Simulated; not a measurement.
# Structure of Cd₂TeSe

Cd₂TeSe, trigonal, space group P3m1 (No. 156), a = 4.387 Å and c = 7.191 Å. This is the relaxed structure, by LDA.

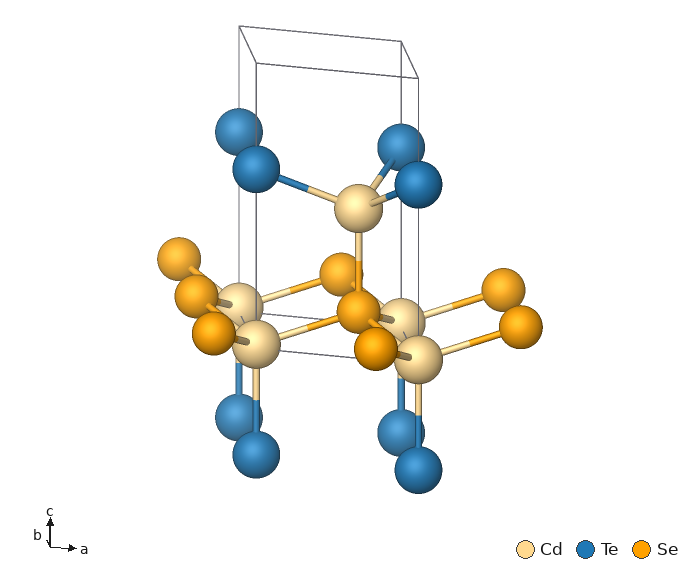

Thin lines mark the conventional cell. Atoms beyond the cell are drawn where they complete the neighbours of those inside.

Of the 2 Cd atoms in the cell, 1 has three Te and one Se neighbours, one at 2.60 Å and three at 2.74 Å, at the corners of a tetrahedron. The other 1 has three Se and one Te neighbours, three at 2.65 Å and one at 2.78 Å, at the corners of a tetrahedron. Each Te is bound to four Cd. Each Se is bound to four Cd. Taken together, the bonds run through the whole crystal in three dimensions.

The conventional cell holds 1 formula unit in 119.8 Å³, which makes a density of 5.98 g/cm³. The run says nothing on whether this crystal structure is the stable one.

The run (cell relaxation, LDA, Cd2TeSe, 4 atoms, k-mesh 12×12×6, cutoff 420 eV) took 2.4 min on 2 threads of Arm Neoverse V2, shared host.
